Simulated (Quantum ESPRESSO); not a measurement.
# TlCl: infrared lines

TlCl in the cubic space group Pm3̄m, a = 3.682 Å. Zone-centre modes computed with LDA in Quantum ESPRESSO (a plane-wave cutoff of 544 eV and 6 × 6 × 6 k-points). Each line is drawn with a width of 4 cm⁻¹, chosen for the plot; the lines are those of transverse modes, and the longitudinal ones of polar modes lie higher.

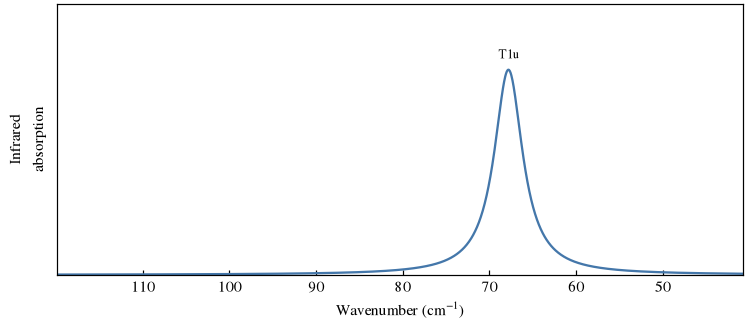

With two atoms in the primitive cell there are 3 optical modes. The two transverse ones lie at 67.8 cm⁻¹; the longitudinal one is lifted by its electric field.

The lowest polar modes of TlCl at the zone centre depend strongly on volume, functional and k-points, so their values here are no measure of the real ones.

Wall times in the study that this comes from, which may hold more runs than are used here (LDA, TlCl, 2 atoms, k-mesh 6×6×6, cutoff 40 Ry), on shared hosts:

| program | run | hardware | wall time |
| --- | --- | --- | --- |
| Quantum ESPRESSO's pw.x | SCF | 4 MPI ranks of Arm Neoverse V2 | 5 s |
| Quantum ESPRESSO's ph.x | phonons by linear response | 4 MPI ranks of Arm Neoverse V2 | 37 s |
| Quantum ESPRESSO's dynmat.x | zone-centre modes, IR and Raman | 1 thread of Arm Neoverse V2 | 0.47 s |

Each time is that of one step. Some steps read the files of earlier runs, which need not all be listed here.

[This study's Quantum ESPRESSO runs used version 7.5.]
